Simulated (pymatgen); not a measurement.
# Site occupancy in a powder pattern: Te for S in FeAsS

FeAsS in the triclinic space group P1̄, with a = 5.675 Å, b = 5.744 Å, c = 5.785 Å, α = 112.3°, β = 90.0° and γ = 90.0°. Kinematic patterns for neutrons of 2.52 Å, with 50 % of the S atoms replaced at random by Te. Each pattern is scaled to its strongest line.

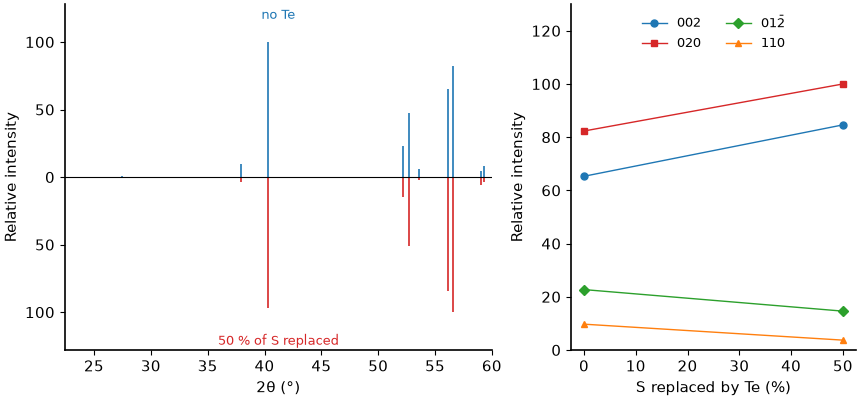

(002) at 56.17° changes most, from 65 % of the strongest line to 85 %. The cell was kept fixed, so the lines stay where they are; in a real solid solution the lattice constants would change too and shift them.

Unless a measurement is named, the values are calculated.

Run times and hardware (pymatgen, neutron powder pattern, FeAsS): 2 runs, 1.1 to 1.3 s each, on 1 thread of Intel Xeon 6975P-C (Granite Rapids), shared host.
